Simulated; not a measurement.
# LaSi2Rh3: elastic constants, part 2 of 4

This session takes LaSi2Rh3 and sets out to relax the cell, tighten the relaxation for response calculations and compute the elastic constants.

DFT PBEsol, scalar-relativistic, plane waves, PAW. Earlier steps stand in the parts before.

### 3 Relaxing cell and atoms

input.yaml, as its differences from that of step 2:

```diff
@@ -21,3 +21,3 @@
 kpoints:
-  mp_grid: { grid: [4, 4, 4] }
+  mp_grid: { grid: [8, 8, 8] }
 hamiltonian:
@@ -30 +30,6 @@
   eigenvalues: true
+relax:
+  adjacent_minimum: "off"
+  f_tol: 0.005
+  max_steps: 80
+  cell: { stress_tol: 0.05 }
```

Started as:

```bash
dft run input.yaml --threads 4 --pin off --max-ram 10240MiB --backend cpu --events-out ev --progress --plain --runs-dir out
```

Log:

```text
Warning: RAYON_NUM_THREADS=4 ignored (pool sized by the plan → 4); use --threads N
Engine: dft, x86_64-unknown-linux-gnu
Pseudopotentials: kind: paw
Pseudopotential: La, paw, valence charge 11, recommended cutoff 420 eV (normal), La.paw
Pseudopotential: Si, paw, valence charge 4, recommended cutoff 420 eV (normal), Si.paw
Pseudopotential: Rh, paw, valence charge 17, recommended cutoff 420 eV (normal), Rh.paw
Functional definition: PBEsol
  exchange = pbesol_x
  correlation = pbesol_c
Crystal: 12 atoms, lattice volume = 197.218 Å³
Basis set: ecut = 420 eV, 3871 PW (Γ), exchange–correlation on 90×90×90 points (8 copies of the dense FFT grid, shifted against one another)
Bands: 84, of which v1, the nominal top of the filled ones, is band 70 counted from 1 (69 counted from 0)
Symmetry: 8 space group operations
Space group: Imma (ITA 74), of the structure as read, at distance tolerance 5.8e-5 Å
k-points: 95 of 512
Non-local potential: La, projectors of the file, l = 0: 3, l = 1: 2, l = 2: 2, l = 3: 3
Non-local potential: Si, projectors of the file, l = 0: 2, l = 1: 2, l = 2: 2
Non-local potential: Rh, projectors of the file, l = 0: 3, l = 1: 2, l = 2: 2, l = 3: 1
PAW form: soft (Blöchl's): semilocal exchange-correlation on the pseudo side does not see the compensation charge
PAW frozen core: La, regenerated for the run's functional, and the local potential with it (the file was generated under x = pbe(κ = 0.804, μ = 0.2195149727645171), c = pbe(β = 0.06672455060314922))
PAW frozen core: Si, regenerated for the run's functional, and the local potential with it (the file was generated under x = pbe(κ = 0.804, μ = 0.2195149727645171), c = pbe(β = 0.06672455060314922))
PAW frozen core: Rh, regenerated for the run's functional, and the local potential with it (the file was generated under x = pbe(κ = 0.804, μ = 0.2195149727645171), c = pbe(β = 0.06672455060314922))
PAW one-centre angular grid: La, 590 points (default); XC on 64 Gauss nodes
PAW one-centre angular grid: Si, 110 points (default); XC on 64 Gauss nodes
PAW one-centre angular grid: Rh, 590 points (default); XC on 64 Gauss nodes
Initial density: superposition of atomic densities (neutral atoms: chi_scale 0, normalization atom), corrected by the library's trained network
Initial wavefunctions: pseudopotential atomic-orbital guess
Functional: x = pbesol(κ = 0.804, μ = 0.12345679012345678), c = pbesol(β = 0.046)
SCF iter   1: F=—  HF=-52854.129330 eV  |F-HF|=—  |Δ(HF+E_count)|=         —  Δρ=7.93e-3  dr2=1.23e-1  ethr=1.77e-3  ⟨swp⟩=6.0  Hψ=29026  notcnv=0
preconditioner: auto → Kerker (q_TF=auto, 2.577 Å⁻¹)  [metal: Δε(μ)=0.034 eV  Ē_g=7.054 eV  σ=0.100 eV  W_gap=0.18  n_scr=60 (ndim 8)  ℏωp=24.8 eV  f_vac=0.000  D(μ)=2.17/eV (n_scr^D=10)]
SCF iter   2: F=—  HF=-52854.108929 eV  |F-HF|=—  |Δ(HF+E_count)|=   2.04e-2  Δρ=3.19e-3  dr2=1.71e-2  ethr=8.82e-5  ⟨swp⟩=2.6  Hψ=15499  notcnv=0
SCF iter   3: F=—  HF=-52854.105953 eV  |F-HF|=—  |Δ(HF+E_count)|=   2.98e-3  Δρ=7.94e-4  dr2=1.01e-3  ethr=1.22e-5  ⟨swp⟩=2.0  Hψ=10202  notcnv=0
SCF iter   4: F=—  HF=-52854.105810 eV  |F-HF|=—  |Δ(HF+E_count)|=   1.43e-4  Δρ=2.77e-4  dr2=1.93e-4  ethr=7.25e-7  ⟨swp⟩=2.0  Hψ=12521  notcnv=0
SCF iter   5: F=—  HF=-52854.105772 eV  |F-HF|=—  |Δ(HF+E_count)|=   3.75e-5  Δρ=6.07e-5  dr2=9.90e-6  ethr=1.38e-7  ⟨swp⟩=2.0  Hψ=12865  notcnv=0
SCF iter   6: F=—  HF=-52854.105647 eV  |F-HF|=—  |Δ(HF+E_count)|=   1.25e-4  Δρ=2.03e-5  dr2=6.73e-7  ethr=7.07e-9  ⟨swp⟩=2.1  Hψ=11303  notcnv=0
SCF iter   7: F=-52854.105647 eV  HF=-52854.105647 eV  |F-HF|=4.90e-8  |Δ(HF+E_count)|=   9.99e-8  Δρ=5.39e-6  dr2=7.53e-8  ethr=7.14e-11  ⟨swp⟩=11.7  Hψ=38809  notcnv=0
SCF 1 converged in 7 iterations: F = -52854.105647 eV  dr2 = 7.53e-8
relax step   1: F+E_penalty+E_count = -52854.10564696 eV  Δ(F+E_penalty+E_count) = +0.000e0 eV  max|allowed force component| = 6.224e-2 eV/Å  Δτ_max = 0.0000 Å  P = -3.293 GPa  Ω = 197.218 Å³  (7 SCF iters, dr2 threshold 1.00e-7 eV, accepted)
Crystal: 12 atoms, lattice volume = 190.983 Å³
Basis set: ecut = 420 eV, 3707 PW (Γ), exchange–correlation on 90×90×90 points (8 copies of the dense FFT grid, shifted against one another)
Initial density: handed on by an earlier stage of this run
Initial wavefunctions: those handed on with the density
iter 1 solved again at ethr=1.44e-4 eV; its pass at ethr=3.10e-3 eV (dr2=2.02e-1 eV) is discarded
SCF iter   1: F=—  HF=-52854.151707 eV  |F-HF|=—  |Δ(HF+E_count)|=         —  Δρ=7.55e-3  dr2=2.06e-1  ethr=1.44e-4  ⟨swp⟩=1.1  Hψ=39405  notcnv=0
preconditioner: auto → Kerker (q_TF=auto, 2.591 Å⁻¹)  [metal: Δε(μ)=0.021 eV  Ē_g=7.179 eV  σ=0.100 eV  W_gap=0.12  n_scr=54 (ndim 8)  ℏωp=25.2 eV  f_vac=0.000  D(μ)=2.30/eV (n_scr^D=14)]
SCF iter   2: F=—  HF=-52854.125053 eV  |F-HF|=—  |Δ(HF+E_count)|=   2.67e-2  Δρ=2.52e-3  dr2=2.60e-2  ethr=1.44e-4  ⟨swp⟩=2.8  Hψ=12523  notcnv=0
SCF iter   3: F=—  HF=-52854.121203 eV  |F-HF|=—  |Δ(HF+E_count)|=   3.85e-3  Δρ=7.93e-4  dr2=1.58e-3  ethr=1.85e-5  ⟨swp⟩=2.0  Hψ=13464  notcnv=0
SCF iter   4: F=—  HF=-52854.120822 eV  |F-HF|=—  |Δ(HF+E_count)|=   3.81e-4  Δρ=1.22e-4  dr2=5.27e-5  ethr=1.13e-6  ⟨swp⟩=2.1  Hψ=13672  notcnv=0
SCF iter   5: F=—  HF=-52854.120680 eV  |F-HF|=—  |Δ(HF+E_count)|=   1.42e-4  Δρ=2.75e-5  dr2=1.83e-6  ethr=3.77e-8  ⟨swp⟩=2.0  Hψ=13261  notcnv=0
SCF iter   6: F=-52854.120680 eV  HF=-52854.120680 eV  |F-HF|=9.02e-8  |Δ(HF+E_count)|=   3.45e-7  Δρ=8.07e-6  dr2=1.50e-7  ethr=8.57e-10  ⟨swp⟩=9.3  Hψ=37945  notcnv=0
SCF 2 converged in 6 iterations: F = -52854.120680 eV  dr2 = 1.50e-7
relax step   2: F+E_penalty+E_count = -52854.12067979 eV  Δ(F+E_penalty+E_count) = -1.503e-2 eV  max|allowed force component| = 6.651e-2 eV/Å  Δτ_max = 0.0096 Å  P = +2.199 GPa  Ω = 190.983 Å³  energy of the carried Pulay correction = +2.143e-3 eV  (6 SCF iters, dr2 threshold 1.20e-6 eV, accepted)
Crystal: 12 atoms, lattice volume = 193.559 Å³
Basis set: ecut = 420 eV, 3787 PW (Γ), exchange–correlation on 90×90×90 points (8 copies of the dense FFT grid, shifted against one another)
iter 1 solved again at ethr=2.27e-5 eV; its pass at ethr=3.10e-3 eV (dr2=3.18e-2 eV) is discarded
SCF iter   1: F=—  HF=-52854.155225 eV  |F-HF|=—  |Δ(HF+E_count)|=         —  Δρ=3.09e-3  dr2=3.41e-2  ethr=2.27e-5  ⟨swp⟩=1.9  Hψ=40186  notcnv=0
preconditioner: auto → Kerker (q_TF=auto, 2.585 Å⁻¹)  [metal: Δε(μ)=0.020 eV  Ē_g=7.193 eV  σ=0.100 eV  W_gap=0.11  n_scr=54 (ndim 8)  ℏωp=25.0 eV  f_vac=0.000  D(μ)=2.22/eV (n_scr^D=14)]
SCF iter   2: F=—  HF=-52854.150707 eV  |F-HF|=—  |Δ(HF+E_count)|=   4.52e-3  Δρ=1.11e-3  dr2=4.64e-3  ethr=2.27e-5  ⟨swp⟩=2.2  Hψ=13174  notcnv=0
SCF iter   3: F=—  HF=-52854.149954 eV  |F-HF|=—  |Δ(HF+E_count)|=   7.54e-4  Δρ=3.44e-4  dr2=3.21e-4  ethr=3.32e-6  ⟨swp⟩=2.0  Hψ=11138  notcnv=0
SCF iter   4: F=—  HF=-52854.149759 eV  |F-HF|=—  |Δ(HF+E_count)|=   1.94e-4  Δρ=5.83e-5  dr2=8.71e-6  ethr=2.29e-7  ⟨swp⟩=2.1  Hψ=12320  notcnv=0
iter 5 did not close the SCF: its close was put off for the readings that it lacked (scf_convergence_deferred on its scf_iter line)
SCF iter   5: F=-52854.149757 eV  HF=-52854.149757 eV  |F-HF|=3.81e-7  |Δ(HF+E_count)|=   2.09e-6  Δρ=1.81e-5  dr2=6.03e-7  ethr=6.22e-9  ⟨swp⟩=2.0  Hψ=14169  notcnv=0
SCF iter   6: F=-52854.149757 eV  HF=-52854.149757 eV  |F-HF|=2.67e-8  |Δ(HF+E_count)|=   8.31e-8  Δρ=4.45e-6  dr2=4.67e-8  ethr=4.31e-10  ⟨swp⟩=6.8  Hψ=36147  notcnv=0
SCF 3 converged in 6 iterations: F = -52854.149757 eV  dr2 = 4.67e-8
relax step   3: F+E_penalty+E_count = -52854.14975697 eV  Δ(F+E_penalty+E_count) = -2.908e-2 eV  max|allowed force component| = 2.641e-2 eV/Å  Δτ_max = 0.0061 Å  P = -0.169 GPa  Ω = 193.559 Å³  energy of the carried Pulay correction = +1.249e-3 eV  (6 SCF iters, dr2 threshold 1.20e-6 eV, accepted)
[... 13 lines left out ...]
relax step   4: F+E_penalty+E_count = -52854.15009441 eV  Δ(F+E_penalty+E_count) = -3.374e-4 eV  max|allowed force component| = 1.622e-2 eV/Å  Δτ_max = 0.0012 Å  P = -0.028 GPa  Ω = 193.426 Å³  energy of the carried Pulay correction = +1.295e-3 eV  (6 SCF iters, dr2 threshold 1.69e-7 eV, accepted)
[... 11 lines left out ...]
relax step   5: F+E_penalty+E_count = -52854.15023232 eV  Δ(F+E_penalty+E_count) = -1.379e-4 eV  max|allowed force component| = 5.460e-3 eV/Å  Δτ_max = 0.0019 Å  P = +0.032 GPa  Ω = 193.374 Å³  energy of the carried Pulay correction = +1.313e-3 eV  (6 SCF iters, dr2 threshold 1.64e-8 eV, accepted)
[... 12 lines left out ...]
relax step   6: F+E_penalty+E_count = -52854.15024667 eV  Δ(F+E_penalty+E_count) = -1.435e-5 eV  max|allowed force component| = 1.719e-3 eV/Å  Δτ_max = 0.0010 Å  P = +0.010 GPa  Ω = 193.400 Å³  energy of the carried Pulay correction = +1.304e-3 eV  (6 SCF iters, dr2 threshold 6.92e-9 eV, accepted)
Initial wavefunctions: pseudopotential atomic-orbital guess (no wavefunctions were taken with the density)
iter 1 solved again at ethr=9.84e-7 eV; its pass at ethr=3.10e-3 eV (dr2=1.38e-3 eV) is discarded
SCF iter   1: F=—  HF=-52854.149085 eV  |F-HF|=—  |Δ(HF+E_count)|=         —  Δρ=3.14e-5  dr2=2.69e-7  ethr=9.84e-7  ⟨swp⟩=3.2  Hψ=51579  notcnv=0
eigensolver tolerance schedule: the retry pair's looser diagonalisation over-reported the residual by 5118.92 of it (diagonalisation noise at an unbounded share of the residual, at the tolerance the schedule requests for it); recorded, not acted on — ethr = c·dr2/N_el stays at c = 1.0e-1
SCF iter   2: F=—  HF=-52854.148953 eV  |F-HF|=—  |Δ(HF+E_count)|=   1.32e-4  Δρ=1.59e-5  dr2=6.07e-8  ethr=1.92e-10  ⟨swp⟩=4.0  Hψ=18619  notcnv=0
SCF iter   3: F=—  HF=-52854.148953 eV  |F-HF|=—  |Δ(HF+E_count)|=   6.20e-8  Δρ=2.21e-6  dr2=1.28e-9  ethr=4.33e-11  ⟨swp⟩=2.9  Hψ=14590  notcnv=0
iter 4 did not close the SCF: its close was put off for the readings that it lacked (scf_convergence_deferred on its scf_iter line)
SCF iter   4: F=-52854.148953 eV  HF=-52854.148953 eV  |F-HF|=2.91e-11  |Δ(HF+E_count)|=   1.97e-9  Δρ=3.17e-7  dr2=9.44e-11  ethr=1.00e-12  ⟨swp⟩=2.8  Hψ=14714  notcnv=0
iter 5 did not close the SCF: its close was put off for the readings that it lacked (scf_convergence_deferred on its scf_iter line)
SCF iter   5: F=-52854.148953 eV  HF=-52854.148953 eV  |F-HF|=1.46e-11  |Δ(HF+E_count)|=  1.46e-11  Δρ=5.54e-8  dr2=9.81e-12  ethr=1.00e-12  ⟨swp⟩=1.0  Hψ=7980  notcnv=0
iter 6 did not close the SCF: its close was put off for the readings that it lacked (scf_convergence_deferred on its scf_iter line)
SCF iter   6: F=-52854.148953 eV  HF=-52854.148953 eV  |F-HF|=2.18e-11  |Δ(HF+E_count)|=  1.46e-11  Δρ=1.68e-8  dr2=4.26e-13  ethr=1.00e-12  ⟨swp⟩=1.0  Hψ=7980  notcnv=0
iter 7 did not close the SCF: its close was put off for the readings that it lacked (scf_convergence_deferred on its scf_iter line)
SCF iter   7: F=-52854.148953 eV  HF=-52854.148953 eV  |F-HF|=7.28e-12  |Δ(HF+E_count)|=  1.46e-11  Δρ=5.90e-9  dr2=8.89e-14  ethr=1.00e-12  ⟨swp⟩=1.0  Hψ=7980  notcnv=0
SCF iter   8: F=-52854.148953 eV  HF=-52854.148953 eV  |F-HF|=0.00e0  |Δ(HF+E_count)|=  7.28e-12  Δρ=1.55e-9  dr2=5.64e-15  ethr=1.00e-12  ⟨swp⟩=4.4  Hψ=22690  notcnv=0
SCF 7 converged in 8 iterations: F = -52854.148953 eV  dr2 = 5.64e-15
relax step   7: F+E_penalty+E_count = -52854.14895333 eV  Δ(F+E_penalty+E_count) = +1.293e-3 eV  max|allowed force component| = 1.702e-3 eV/Å  Δτ_max = 0.0000 Å  P = +0.009 GPa  Ω = 193.400 Å³  stress off target by 1.39e-2 GPa  SCF on the basis re-selected at this cell (its energy is not comparable with the rows above)  (8 SCF iters)
basis re-selected at this cell: Δ(F+E_penalty+E_count) = +1.293e-3 eV, ΔP = -0.001 GPa vs the last step (what re-selecting the basis moved, of the pressure what is left beyond the Pulay correction that the steps carried, after the strain that the cell walked since its last selection, with what the two solves' SCF thresholds leave and, on support functions, any second-order correction that the steps lacked; it is no measure of the basis error at this ecutwfc). This SCF's stress stands 1.39e-2 GPa from its target on what of the cell is left free (relax.cell.stress_tol is 5.00e-2 GPa) and its largest allowed force component is 1.70e-3 eV/Å (relax.f_tol is 5.00e-3 eV/Å): within both
SCF converged after 8 iterations
Free energy (F): -52854.148953 eV
Harris-Foulkes:  -52854.148953 eV  (|F-HF|=0.00e0)
Internal energy: -52854.137938 eV  (E = F + TS)
E sigma→0 (E₀):  -52854.143446 eV
Entropy (-TS):   -0.011015 eV (-0.918 meV/atom)
Fermi energy:    16.869542 eV
--- Per-component energies (eV) ---
  E_band       = -854.280100
  E_kinetic    = 4020.560457
  E_local      = -14130.641187  (includes V_loc(G=0)·N_el)
  E_nonlocal   = 2435.892487
  E_hartree    = 5383.603137
  E_xc         = -1834.108865
  E_vxc        = -2169.439536  (∫ρ·V_xc dr)
  E_paw        = -33801.177477  (= ΣΔE_a)
  E_vpaw       = -1777.863747  (= ΣTr[D̂ρ^β])
  E_aug_tail   = 0.005147  (compensation charges beyond the density's cutoff)
  E_ewald      = -14930.394097
  E_core_change = 2.122460  (= ΣΔE_core)
  E_smearing   = -0.011015  (= −TS)
  E_closure    = -0.000000  (closes the sum)
  Σ components = -52854.148953   (vs F -52854.148953, Δ=0.00e0)
--- Forces (eV/Å), atoms counted from 1 ---
  atom   1  La    -0.00000000     0.00000000    -0.00132719
  atom   2  La     0.00000000     0.00000000     0.00132719
  atom   3  Si     0.00000000     0.00070751    -0.00088806
  atom   4  Si    -0.00000000    -0.00070751     0.00088806
  atom   5  Si    -0.00000000     0.00070751     0.00088806
  atom   6  Si     0.00000000    -0.00070751    -0.00088806
  atom   7  Rh    -0.00170246    -0.00000000     0.00000000
  atom   8  Rh    -0.00170246     0.00000000    -0.00000000
  atom   9  Rh     0.00170246    -0.00000000    -0.00000000
  atom  10  Rh     0.00170246     0.00000000     0.00000000
  atom  11  Rh     0.00000000     0.00000000    -0.00000000
  atom  12  Rh    -0.00000000     0.00000000     0.00000000
  max |Σ_I F_I| component: 6.94e-18 eV/Å
--- Stress (GPa, compression-positive) ---
        0.013875      -0.000000      -0.000000
       -0.000000       0.013813       0.000000
       -0.000000       0.000000      -0.001986
  P = ⅓ Tr σ = 0.0086 GPa (0.086 kbar)
--- Band table (eV; the first three rows and the last of 95) ---
  k-point 0: bands = ["-61.6468", "-61.6418", "-61.6251", "-61.6220", "-61.4966", "-61.4956", "-29.9008", "-29.8265", "-29.6918", "-29.6710", "-29.6679", "-29.6458", "-29.6391", "-29.6319", "-29.6006", "-29.5845", "-29.4715", "-29.4498", "-29.4188", "-29.3841", "-29.3703", "-29.3426", "-29.2938", "-29.2552", "-15.4113", "-15.2974", "0.2040", "0.7174", "0.7347", "0.7833", "0.8159", "1.2766", "5.7693", "8.1076", "8.3209", "10.1073", "10.5321", "10.6734", "10.7712", "11.3969", "11.5255", "11.7108", "11.9814", "12.5573", "12.6640", "12.8275", "12.9484", "13.0159", "13.5471", "13.6722", "13.6843", "13.7222", "13.7703", "13.7787", "14.1706", "14.1877", "14.2866", "14.6948", "14.7716", "14.8940", "15.0568", "15.2817", "15.3132", "15.3200", "15.3207", "15.5405", "15.5620", "15.6624", "16.3416", "16.9638", "16.9701", "17.8621", "17.9610", "17.9612", "18.3982", "18.4700", "18.5612", "18.9212", "18.9405", "19.2470", "19.3022", "19.3043", "19.3576", "19.4058"]
  k-point 1: bands = ["-61.6466", "-61.6420", "-61.6249", "-61.6221", "-61.4966", "-61.4957", "-29.8983", "-29.8299", "-29.6910", "-29.6718", "-29.6671", "-29.6467", "-29.6383", "-29.6311", "-29.6003", "-29.5851", "-29.4707", "-29.4506", "-29.4176", "-29.3855", "-29.3696", "-29.3444", "-29.2915", "-29.2563", "-15.4069", "-15.3017", "0.2382", "0.7148", "0.7375", "0.7760", "0.8097", "1.2304", "5.8509", "8.0368", "8.3143", "9.7810", "10.4632", "10.8463", "10.9137", "11.5066", "11.6600", "11.6842", "12.0996", "12.5579", "12.7488", "12.8504", "12.9850", "13.0253", "13.3374", "13.5850", "13.6238", "13.6933", "13.7330", "13.7934", "13.9890", "14.3117", "14.4040", "14.5678", "14.8054", "14.9046", "15.0472", "15.2126", "15.2907", "15.3302", "15.3525", "15.6199", "15.6812", "15.8811", "16.3652", "16.6875", "17.2671", "17.8569", "17.8582", "18.0384", "18.2782", "18.3246", "18.4746", "18.9254", "18.9602", "19.2640", "19.2902", "19.2962", "19.3209", "19.4107"]
  k-point 2: bands = ["-61.6461", "-61.6426", "-61.6246", "-61.6224", "-61.4965", "-61.4958", "-29.8914", "-29.8394", "-29.6889", "-29.6742", "-29.6647", "-29.6491", "-29.6363", "-29.6298", "-29.5991", "-29.5868", "-29.4683", "-29.4530", "-29.4140", "-29.3894", "-29.3674", "-29.3488", "-29.2859", "-29.2595", "-15.3943", "-15.3138", "0.3367", "0.7094", "0.7458", "0.7579", "0.7916", "1.1041", "6.0870", "7.7963", "8.3212", "9.3020", "10.4603", "11.0426", "11.2063", "11.4555", "11.7357", "12.1954", "12.2115", "12.5561", "12.7949", "12.9109", "13.0061", "13.0496", "13.1673", "13.3809", "13.4380", "13.6453", "13.7133", "13.7611", "13.9440", "14.2565", "14.4188", "14.6340", "14.8045", "14.9600", "15.0343", "15.1986", "15.2755", "15.3672", "15.4141", "15.5484", "15.8356", "16.2397", "16.4577", "16.5601", "17.5328", "17.6795", "17.7197", "17.9015", "18.0788", "18.2367", "18.4364", "18.9688", "18.9876", "19.2153", "19.2380", "19.2922", "19.3207", "19.4108"]
  k-point 94: bands = ["-61.6451", "-61.6435", "-61.6251", "-61.6220", "-61.4973", "-61.4949", "-29.8938", "-29.8333", "-29.6939", "-29.6748", "-29.6629", "-29.6507", "-29.6370", "-29.6192", "-29.6115", "-29.5818", "-29.4695", "-29.4518", "-29.4242", "-29.3799", "-29.3655", "-29.3474", "-29.2959", "-29.2529", "-15.4060", "-15.2978", "0.1608", "0.5522", "0.6965", "0.8150", "0.8222", "1.2767", "6.9225", "7.8376", "7.9776", "8.2313", "9.6305", "11.4192", "12.0732", "12.1339", "12.3211", "12.3894", "12.5363", "12.5381", "12.6788", "12.7321", "12.7671", "13.4547", "13.7246", "13.7404", "13.7530", "13.7717", "13.9469", "14.1673", "14.1743", "14.3185", "14.3635", "14.5437", "14.8195", "14.8602", "14.9572", "14.9724", "15.0089", "15.1147", "15.3541", "15.3688", "15.3874", "15.5252", "15.7203", "16.2475", "16.3578", "17.0288", "17.3989", "17.4861", "17.5995", "18.7090", "19.1251", "19.2212", "19.2440", "19.2445", "19.3673", "19.3762", "19.3839", "19.3898"]
--- Relaxed structure (6 steps of the walk, 6 accepted, 1 SCFs on fresh bases) ---
  F+E_penalty+E_count = -52854.14895333 eV   max|allowed force component| = 1.702e-3 eV/Å   (the final SCF, on the basis selected at the relaxed cell)
  cell:  # Å, volume = 193.3998 Å³
    - [-3.5647110573304626, 4.856180527811944, 2.7930385640062974]
    - [3.5647110573304626, -4.856180527811944, 2.7930385640062974]
    - [3.5647110573304626, 4.856180527811944, -2.7930385640062974]
  atoms:
    - { symbol: La, position: [0.038709301097547166, 0.7887093010975471, 0.25000000000000006] }
    - { symbol: La, position: [0.961290698902453, 0.21129069890245297, 0.75] }
    - { symbol: Si, position: [0.3812276954548782, 0.3026138628458882, 0.07861383260899024] }
    - { symbol: Si, position: [0.618772304545122, 0.6973861371541121, 0.92138616739101] }
    - { symbol: Si, position: [0.27599996976310226, 0.697386137154112, 0.5786138326089902] }
    - { symbol: Si, position: [0.724000030236898, 0.30261386284588826, 0.4213861673910099] }
    - { symbol: Rh, position: [0.5, 0.21622418069719299, 0.716224180697193] }
    - { symbol: Rh, position: [4.3693757711643574e-21, 0.21622418069719299, 0.21622418069719299] }
    - { symbol: Rh, position: [0.5, 0.783775819302807, 0.2837758193028071] }
    - { symbol: Rh, position: [4.3693757711643574e-21, 0.783775819302807, 0.783775819302807] }
    - { symbol: Rh, position: [0.5, 1.1102230246251565e-16, 0.0] }
    - { symbol: Rh, position: [0.5, 0.5, 0.5] }
```

Run time: 3.2 min. Hardware: 4 threads of Intel Xeon Platinum 8259CL at 2.50GHz (Skylake/Cascade Lake), shared host; peak memory 1.6 GiB.

Step by step:

```csv
step,E - E(step 1) (eV/cell),largest force component (eV/Å),pressure (GPa),volume (Å³)
1,0.0000,0.0622,-3.29,197.22
2,-0.0150,0.0665,2.20,190.98
3,-0.0441,0.0264,-0.17,193.56
4,-0.0444,0.0162,-0.03,193.43
5,-0.0446,0.0055,0.03,193.37
6,-0.0446,0.0017,0.01,193.40
7,-0.0433,0.0017,0.01,193.40
```

Step 1 is the start. Step 7 repeats the geometry before it on a plane-wave basis chosen anew for that cell, so its energy need not be comparable with the rows above.

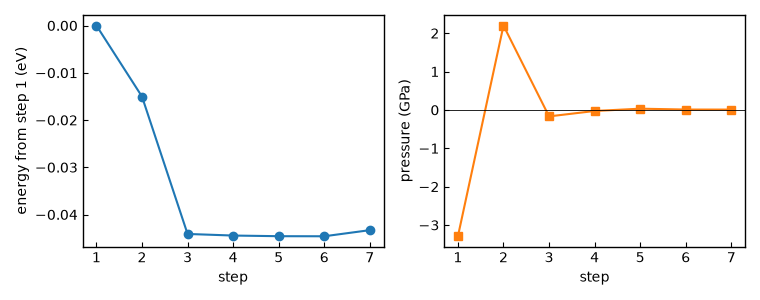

Energy and pressure along the relaxation.

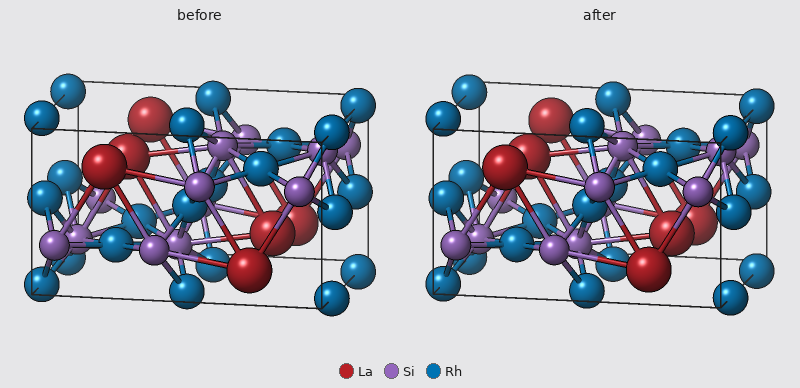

Before and after, at one scale. The change is too small to see at this scale.

Lengths and angles in the start's conventional setting:

|  | before | after | change |
| --- | --- | --- | --- |
| a (Å) | 7.146 | 7.129 | -0.2 % |
| b (Å) | 9.805 | 9.712 | -0.9 % |
| c (Å) | 5.629 | 5.586 | -0.8 % |
| volume (Å³/atom) | 16.43 | 16.12 | -1.9 % |
| shortest distance (Å) | 2.423 | 2.412 | -0.4 % |
| space group (0.01 Å) | Imma | Imma | same |

The run keeps the 8 symmetry operations of the start, so it could not have lowered the symmetry.

(Continued in part 3 of 4.)
